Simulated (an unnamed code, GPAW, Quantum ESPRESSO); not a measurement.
# Bands by layer and vacuum level of bilayer T-SnBr2, part 2 of 6

How far below the vacuum do the levels of bilayer T-SnBr2 lie, and where along the normal do they sit? Spin–orbit coupling is left out of the bands unless a step names it.

unnamed code, Quantum ESPRESSO 7.5 and GPAW 26.7.0; DFT, LDA, plane-wave PAW, default files, scalar-relativistic (the session's first sound run).

So far, gap on the k-mesh (eV): step 2 (the crystal that the slab is cut from) 1.75.

### Step 4. Layer-resolved bands, DOS and potential

This is the main run. States are solved along the surface zone's path and weighed by where they lie along the normal, since photoemission sees the top layers.

input.yaml

```yaml
crystal:
  lattice:
    - [4.3298098378, 0.0, 0.0]
    - [-2.1649049189, 3.7497253131, 0.0]
    - [0.0, 0.0, 24.9055074935]
  atoms:
    - { symbol: Br, position: [0.3333333333, 0.6666666667, 0.675628366] }
    - { symbol: Sn, position: [0.0, 0.0, 0.6126205708] }
    - { symbol: Br, position: [0.6666666667, 0.3333333333, 0.5497150145] }
    - { symbol: Br, position: [0.3333333333, 0.6666666667, 0.4502849855] }
    - { symbol: Sn, position: [0.0, 0.0, 0.3873794292] }
    - { symbol: Br, position: [0.6666666667, 0.3333333333, 0.324371634] }
kpoints:
  mp_grid: { grid: [6, 6, 1] }
scf:
  occupations: { method: fermi_dirac, width: 0.02 }
  n_extra_bands: 12
hamiltonian:
  xc: lda
  pseudopotentials: { kind: paw }
output:
  forces: true
  write_potential: true
  volumetric_format: []
  efg: { contact_densities: true }
  dos:
    projected: true
    de: 0.05
    e_range: [-30, 12]
    method: { smearing: { sigma: 0.12, scheme: gaussian } }
  eigenstates:
    kpoints:
      - [0.33333333, 0.33333333, 0.0]
      - [0.31666667, 0.31666667, 0.0]
      - [0.3, 0.3, 0.0]
      - [0.28333333, 0.28333333, 0.0]
      - [0.26666667, 0.26666667, 0.0]
      - [0.25, 0.25, 0.0]
      # [... 40 more points ...]
      - [0.36666667, 0.26666667, 0.0]
      - [0.35, 0.3, 0.0]
    e_range: [-8.0, 6.0]
    unfold:
      supercell_matrix: [[1, 0, 0], [0, 1, 0], [0, 0, 1]]
      layers:
        axis: 3
        edges: [0.163764, 0.418832, 0.418932, 0.581068, 0.581168, 0.836235]
```

On the command line:

```console
$ dft run input.yaml --threads 4 --pin off --max-ram 12288MiB --backend cpu --events-out ev --progress --plain --runs-dir out
```

Numbers of over 12 decimals in the logs are rounded to 6 here.

Log:

```text
[...]
Crystal: 6 atoms, lattice volume = 404.356 Å³
Basis set: ecut = 420 eV, 7937 PW (Γ)
Bands: 40, of which v1, the nominal top of the filled ones, is band 28 counted from 1 (27 counted from 0)
Symmetry: 12 space group operations
[...]
k-points: 7 of 36
[...]
SCF iter   1: F=—  HF=-22538.505906 eV  |F-HF|=—  |Δ(HF+E_count)|=         —  Δρ=3.21e-3  dr2=4.43e-2  ethr=1.77e-3  ⟨swp⟩=8.9  Hψ=1504  notcnv=0  defer=4
[...]
SCF iter   8: F=-22538.494182 eV  HF=-22538.494182 eV  |F-HF|=6.88e-9  |Δ(HF+E_count)|=   6.19e-8  Δρ=1.34e-6  dr2=9.91e-9  ethr=1.79e-10  ⟨swp⟩=20.6  Hψ=2494  notcnv=0
SCF 1 converged in 8 iterations: F = -22538.494182 eV  dr2 = 9.91e-9
[...]
SCF converged after 8 iterations
Free energy (F): -22538.494182 eV
[...]
Internal energy: -22538.494182 eV  (E = F + TS)
E sigma→0 (E₀):  -22538.494182 eV
Fermi energy:    -0.509851 eV
[...]
--- Forces (eV/Å), atoms counted from 1 ---
  atom   1  Br     0.00000000     0.00000000     0.07046681
  atom   2  Sn    -0.00000000    -0.00000000     0.05165144
  atom   3  Br     0.00000000    -0.00000000     0.02927748
  atom   4  Br     0.00000000     0.00000000    -0.02927748
  atom   5  Sn     0.00000000     0.00000000    -0.05165144
  atom   6  Br    -0.00000000    -0.00000000    -0.07046681
  max |Σ_I F_I| component: 1.88e-17 eV/Å
[...]
atom   1  Br V_zz =    -3.933708   η = 0.0000   by run symmetry: allowed
            electrostatic potential = -4900.662775 V   contact ρ = 291869.686945 e/Å³
  atom   2  Sn V_zz =    +3.179719   η = 0.0000   by run symmetry: allowed
            electrostatic potential = -8161.110315 V   contact ρ = 1231599.922968 e/Å³
  atom   3  Br V_zz =    -3.082134   η = 0.0000   by run symmetry: allowed
            electrostatic potential = -4900.612570 V   contact ρ = 291871.655838 e/Å³
  atom   4  Br V_zz =    -3.082134   η = 0.0000   by run symmetry: allowed
            electrostatic potential = -4900.612570 V   contact ρ = 291871.655838 e/Å³
  atom   5  Sn V_zz =    +3.179719   η = 0.0000   by run symmetry: allowed
            electrostatic potential = -8161.110315 V   contact ρ = 1231599.922968 e/Å³
  atom   6  Br V_zz =    -3.933708   η = 0.0000   by run symmetry: allowed
            electrostatic potential = -4900.662775 V   contact ρ = 291869.686945 e/Å³
--- Band table (eV; the first three rows and the last of 7) ---
  k-point 0: bands = [... 24 lower, -3.2197, -2.9506, -2.5161, -1.7369, 0.2085, 0.4440, 1.8078, 1.8078, ... 8 higher]
  k-point 1: bands = [... 24 lower, -3.0731, -2.7817, -1.9051, -1.7138, 0.8094, 1.0369, 1.7560, 2.0899, ... 8 higher]
  k-point 2: bands = [... 24 lower, -3.0409, -3.0010, -2.0143, -1.5764, 1.1466, 1.4814, 2.5428, 2.6871, ... 8 higher]
  k-point 6: bands = [... 24 lower, -2.8880, -2.8880, -1.7591, -1.2421, 2.3791, 2.3791, 2.8154, 2.8799, ... 8 higher]
```

It took 13 s on 4 threads of Intel Xeon Platinum 8375C at 2.90GHz (Ice Lake), shared host; peak memory 1.1 GiB; 48 s of CPU time.

Numbers from this step:

```yaml
free_energy: -22538.4942 eV
share_of_occupied_states_in_no_projected_shell: 0.0032 of the occupied states in the window
```

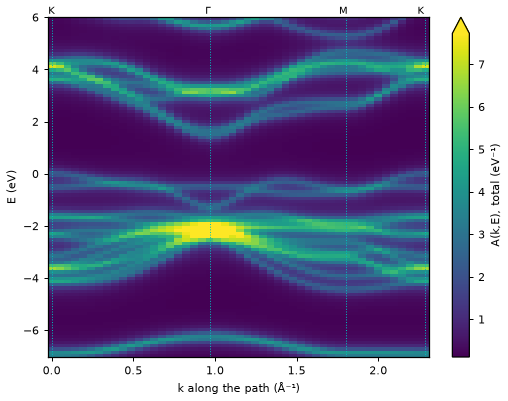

A(k,E), total over k along the path and E. Zero: valence-band maximum.

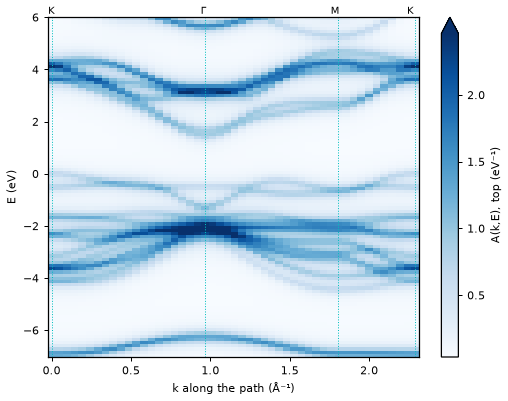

A(k,E), top over k along the path and E. Zero: valence-band maximum.

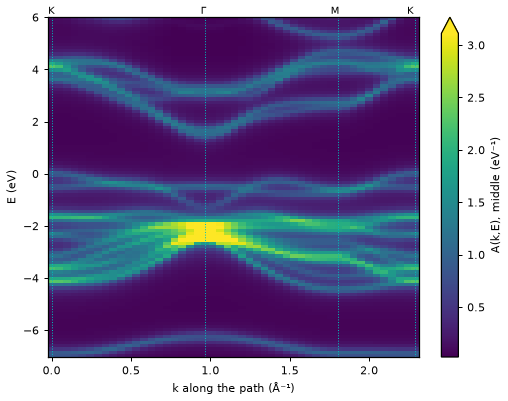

A(k,E), middle over k along the path and E. Zero: valence-band maximum.

Peaks of A(k,E) at the labelled points: for each region the eleven nearest the zero at most, each over 6 % of that point's highest, and the highest may be left out; weight and spread sum the levels within three half widths or 0.3 eV, so near peaks share levels. Peaks of the spectral function, the first 40 of 91 rows:

```csv
point,weight on,E (eV),A (1/eV),weight near the peak,rms spread of levels (eV)
K,total,-6.89,3.882,2,0.048
K,total,-4.11,4.893,2,0
K,total,-3.61,6.984,3,0.01
K,total,-3.15,3.017,2,0.231
K,total,-2.33,4.662,2,0
K,total,-1.65,4.583,2,0
K,total,-0.51,2.432,1,0
K,total,-0.01,2.382,1,0
K,total,3.63,4.949,3,0.206
K,total,4.11,7.35,4,0.088
K,top,-6.89,1.472,0.759,0.048
K,top,-4.11,1.241,0.482,0
K,top,-3.61,2.326,1.018,0.009
K,top,-3.15,0.916,0.549,0.23
K,top,-2.33,1.622,0.708,0
K,top,-1.65,1.219,0.52,0
K,top,-0.51,0.784,0.327,0
K,top,-0.01,0.704,0.292,0
K,top,3.63,1.869,1.064,0.195
K,top,4.11,2.52,1.332,0.083
K,middle,-6.91,0.941,0.48,0.048
K,middle,-4.11,2.409,1.035,0
K,middle,-3.61,2.329,0.963,0.011
K,middle,-3.15,1.184,0.901,0.23
K,middle,-2.33,1.417,0.584,0
K,middle,-1.65,2.143,0.958,0
K,middle,-0.51,0.863,0.346,0
K,middle,-0.01,0.973,0.415,0
K,middle,3.63,1.207,0.871,0.218
K,middle,4.11,2.306,1.332,0.096
Γ,total,-6.27,3.434,2,0.075
Γ,total,-2.39,8.575,9,0.179
Γ,total,-2.11,11.9,10,0.224
Γ,total,-1.29,3.005,2,0.217
Γ,total,-0.49,2.417,1,0
Γ,total,1.47,2.91,2,0.118
Γ,total,1.65,2.918,2,0.118
Γ,total,3.07,5.72,4,0.114
Γ,total,3.25,5.715,4,0.114
Γ,total,5.67,4.201,2,0.027
```

The DOS has structure finer than the step of the table below, so its rows give means over 2 eV, whole bins alone (the curve runs from -22.7 to 7.06 eV). Peaks (eV: height): total -20.8: 87.9, -14.2: 16.8, -2.1: 10.8; Br 4p -3.0: 6.69, -2.1: 10.4, -1.7: 10.2, -0.4: 6.23; Sn 5s -6.8: 6.11, -0.4: 2.29; Sn 5p -14.3: 1.25, -3.6: 1.94, 3.1: 5.69, 4.0: 6.86; Br 4s -14.2: 15.7.

DOS against E, zero at the valence-band maximum; means over each step; values in states/eV/cell:

```csv
E (eV),total,Br 4p,Sn 5s,Sn 5p,Br 4s,Sn 4d
-20,9.21,0.00805,4.8e-5,7.0e-4,0.00673,9.20
-18,0,0,0,0,0,0
-16,0.0298,1.3e-4,0.00263,0.00150,0.0256,0
-14,3.97,0.0120,0.0728,0.297,3.58,0.00823
-12,0,0,0,0,0,0
-10,0,0,0,0,0,0
-8,0.105,0.0309,0.0724,9.8e-5,0.00135,0
-6,1.89,0.537,1.26,0.00349,0.0859,2.4e-4
-4,3.76,2.84,0.0202,0.836,0.0430,0.00149
-2,6.27,5.76,0.0360,0.396,0.0308,0.00675
0,1.97,1.40,0.514,0.0177,0.00778,3.9e-4
2,1.42,0.208,0.00174,1.06,0.103,9.4e-5
4,4.58,1.08,0.00246,3.15,0.106,1.4e-4
6,3.32,0.0231,0.00249,0.0278,1.0e-3,0
```

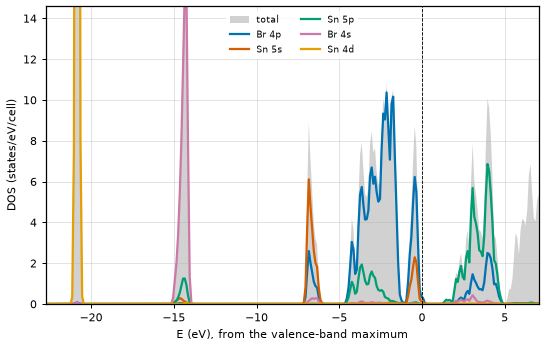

DOS against E. The peaks of deep states run off the scale.

Sums over each group's atoms; a table of it gives point samples, which can step over narrow peaks. The DOS of the group by E, zero at the valence-band maximum; 7 of 12 lines; values in states/eV:

```csv
E (eV),other layers: Br 4p,layer 1: Br 4p,layer 3: Br 4p,layer 2: Sn 5s,other layers: Sn 5s,layer 2: Sn 5p,other layers: Sn 5p
-17.5,0,0,0,0,0,0,0
-15.0,0.00248,0.00124,0.00124,0.0376,0.0376,0.0302,0.0302
-12.5,0,0,0,0,0,0,0
-10.0,0,0,0,0,0,0,0
-7.5,0,0,0,0,0,0,0
-5.0,0,0,0,0,0,0,0
-2.5,3.17,1.96,1.20,0.0126,0.0126,0.336,0.336
0.0,0.185,0.0841,0.101,0.0681,0.0681,0.00141,0.00141
2.5,0.124,0.0702,0.0537,5.8e-4,5.8e-4,0.641,0.641
5.0,0.00557,0.00223,0.00335,9.0e-5,9.0e-5,0.00892,0.00892
```

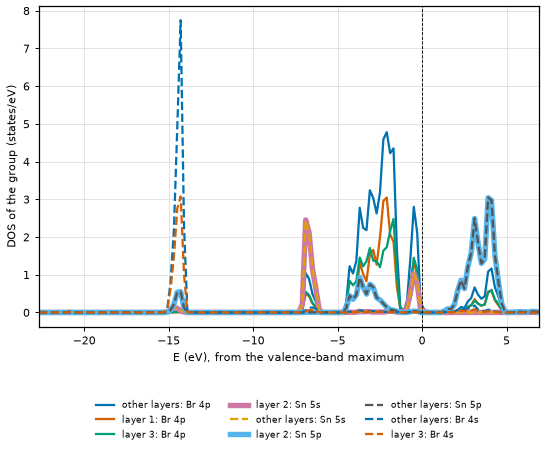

DOS of the group against E.

Simulated valence spectra by photon energy, shown to 13 eV, since a deeper line would dwarf them at some energies; the 100 % can be that line's tail at the edge; this run's widths, added to any smearing of the DOS itself: Gaussian 0.45 eV, Lorentzian 0.1 eV plus 0.03 an eV of depth. The intensity by binding energy, zero at the valence-band maximum; values in % of the maximum within 13 eV:

```csv
binding energy (eV),21.2 eV,40.8 eV,1486.7 eV,5950 eV
0,12.6,12.0,17.0,24.4
2,96.4,93.8,97.9,98.2
4,30.5,25.8,37.2,43.1
6,3.16,3.94,9.63,21.1
8,0.650,0.967,2.44,4.42
10,0.176,0.564,1.76,2.58
12,-,0.920,3.55,6.35
```

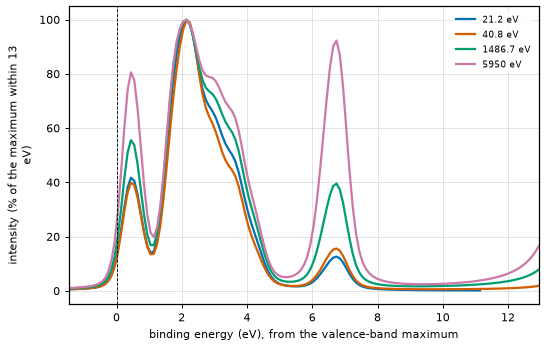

Intensity, plotted against binding energy.

Maxima picked by a test of local sharpness, so broad peaks and shoulders can be missing; peaks within 0.45 eV of a curve's cut are left out. Valence peaks, by row:

```csv
photon energy (eV),binding energy (eV),height (% of the maximum within 13 eV),main shell,its share (%)
21.2,6.718,12.61,Br 4p,99.76
21.2,2.168,100,Br 4p,99.2
21.2,0.4678,41.97,Br 4p,99.72
40.8,20.82,185.1,Sn 4d,99.86
40.8,14.37,23.51,Br 4s,91.58
40.8,6.718,15.64,Br 4p,72.85
40.8,2.168,100,Br 4p,98.92
40.8,0.4678,40.21,Br 4p,94.91
1487,20.82,586.5,Sn 4d,99.88
1487,14.37,114,Br 4s,94.55
1487,6.718,39.68,Sn 5s,58.1
1487,2.118,100,Br 4p,96.42
1487,0.4678,55.87,Br 4p,77.04
5950,20.82,283.5,Sn 4d,99.48
5950,14.37,283.9,Br 4s,97.01
5950,6.718,92.6,Sn 5s,77.27
5950,2.118,100,Br 4p,93.28
5950,0.4678,80.97,Br 4p,52.47
```

The planar mean, electrostatic potential oscillates, so the rows of the table below give means over windows of 2 Å about each position, cut where the curve ends. Its maxima inside the range that stand out by 2 % of the span (Å: eV): 9.7: 0.578, 12.5: 4.76, 15.2: 0.578. Its minima: 8.2: -5.64, 11.2: -5.64, 13.7: -5.64, 16.7: -5.64.

From the valence-band maximum. Planar mean, electrostatic potential against z; means over each step:

```csv
z (Å),"planar mean, electrostatic potential (eV)"
0,6.19
2,6.19
4,6.19
6,5.99
8,-1.87
10,-1.45
12,0.605
14,-2.85
16,-2.28
18,3.49
20,6.18
22,6.19
24,6.19
```

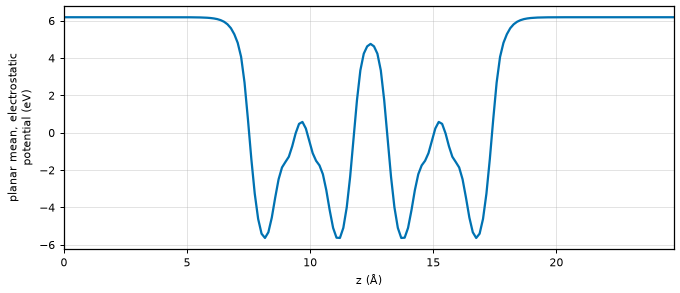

Planar mean, electrostatic potential against z.

The intensity has structure finer than the step of the table below, so its rows give means over 2 eV, whole bins alone (the curve runs from -22.7 to 1.46 eV). Peaks (eV: height): Br K-beta valence -2.3: 100.0; Br K-beta valence, E along x -2.5: 97.2; Br K-beta valence, E along y -2.5: 97.2; Br K-beta valence, E along z -2.1: 108; Br L3-N1 -14.3: 99.7.

Shapes are the site's partial DOS without matrix elements, which overweights lines from ligand s bands. Table of intensity by emission energy less the core level's binding energy, zero at the valence-band maximum; means over each step; values in % of the unpolarised maximum:

```csv
emission energy less the core level's binding energy (eV),Br K-beta valence,"Br K-beta valence, E along x","Br K-beta valence, E along y","Br K-beta valence, E along z",Br L3-N1
-20,0.914,0.915,0.915,0.914,2.11
-18,1.11,1.11,1.11,1.12,4.97
-16,1.51,1.49,1.49,1.55,26.0
-14,2.12,2.10,2.10,2.18,69.4
-12,3.08,3.10,3.10,3.04,11.6
-10,5.32,5.43,5.43,5.10,3.39
-8,12.0,12.5,12.5,11.0,2.29
-6,25.7,26.3,26.3,24.7,2.76
-4,65.3,66.5,66.5,62.9,1.92
-2,91.5,87.3,87.3,99.7,1.44
0,45.0,44.1,44.1,46.8,0.634
```

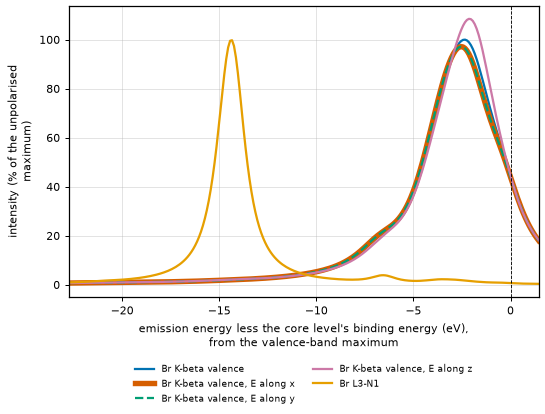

Intensity, plotted against emission energy less the core level's binding energy.

Shapes are the site's partial DOS without matrix elements, which overweights lines from ligand s bands. Emission peaks, by row:

```csv
line,energy (eV),height (%)
Br K-beta valence,-2.368,100
"Br K-beta valence, E along x",-2.518,97.16
"Br K-beta valence, E along y",-2.518,97.16
"Br K-beta valence, E along z",-2.118,108.5
Br L3-N1,-14.37,100
```

The spectra weight each projected shell by its atomic cross section (Dirac–Hartree–Slater) and angular factor, for linear light with the analyser at 0° from the polarisation. Broadening, on top of any smearing of the DOS itself: a Gaussian of 0.45 eV and a Lorentzian of 0.1 eV plus 0.03 times the binding energy (full widths), Fermi edge at 77 K. Each atom is damped by exp[−depth/(λ cos θ)], θ = 75° from the normal, λ from the universal curve. Curves are cut 10 eV under the photon energy, above any shell that the free atom's threshold puts out of reach, or at the lower edge of the window: 11.2 eV at 21.2 eV, 22.8 eV at 40.8 eV, 22.8 eV at 1486.7 eV and 22.8 eV at 5950 eV. Dipole terms alone, which is rough above 3 keV; no background, satellites or final-state effects.

Share of each shell in the spectrum's area (%), by photon energy:

```csv
shell,21.2 eV,40.8 eV,1486.7 eV,5950 eV
Br 4s,0.0,5.4,11.5,32.4
Br 4p,97.9,42.9,19.6,21.2
Sn 5s,0.0,1.0,2.8,9.6
Sn 5p,2.1,1.0,1.2,2.4
Sn 4d,0.0,49.6,64.9,34.4
```

Regions along c: top from 14.5 to 20.8 Å, middle from 10.4 to 14.5 Å.

States with weight above 0.08 nearest the zero at K of the zone, within the window kept, -6.9 to 6.0 eV (levels that the program groups as degenerate share a row):

```csv
E (eV),"weight, total","weight, top","weight, middle"
-4.11,2.00,0.48,1.03
-3.62,2.00,0.76,0.47
-3.60,1.00,0.26,0.49
-3.13,1.00,0.29,0.41
-2.33,2.00,0.71,0.58
-1.65,2.00,0.52,0.96
-0.52,1.00,0.33,0.35
0.00,1.00,0.29,0.41
3.62,2.00,0.77,0.46
4.06,1.00,0.29,0.41
```

States with weight above 0.08 nearest the zero at Γ of the zone, within the window kept, -6.9 to 6.0 eV (levels that the program groups as degenerate share a row):

```csv
E (eV),"weight, total","weight, top","weight, middle"
-2.48,1.00,0.21,0.58
-2.41,2.00,0.15,1.70
-2.16,2.00,0.76,0.48
-2.10,2.00,0.96,0.08
-1.98,2.00,0.38,1.25
-1.71,1.00,0.40,0.21
-1.27,1.00,0.41,0.18
-0.49,1.00,0.26,0.48
1.45,1.00,0.32,0.36
1.69,1.00,0.30,0.40
```

States with weight above 0.08 nearest the zero at M of the zone, within the window kept, -6.9 to 6.0 eV (levels that the program groups as degenerate share a row):

```csv
E (eV),"weight, total","weight, top","weight, middle"
-3.04,1.00,0.35,0.30
-2.61,1.00,0.37,0.26
-2.19,1.00,0.34,0.32
-2.09,1.00,0.30,0.39
-1.93,1.00,0.36,0.28
-1.81,1.00,0.23,0.53
-0.70,1.00,0.30,0.40
-0.60,1.00,0.31,0.38
2.55,1.00,0.35,0.30
2.76,1.00,0.30,0.40
```

The largest force component on a free atom is 0.070 eV/Å. The relaxation held a dispersion term that this run leaves out, so the two needn't agree; the term doesn't enter the levels.

(Part 2 of 6 ends here.)

[Logs are printed without paths, hosts, clocks, repeated set-up lines and the standing remarks that a program may print on its own settings, such as how far it seeks lower states.]

[Hosts, paths, dates, database ids (printed as entryN), source tags and the programs' standing remarks are cut or masked in the printed files.]

[Maps of the electrostatic potential energy from the unnamed code leave out the sawtooth potential of an applied field or a dipole correction, so their vacuum need not be flat; work functions include it.]
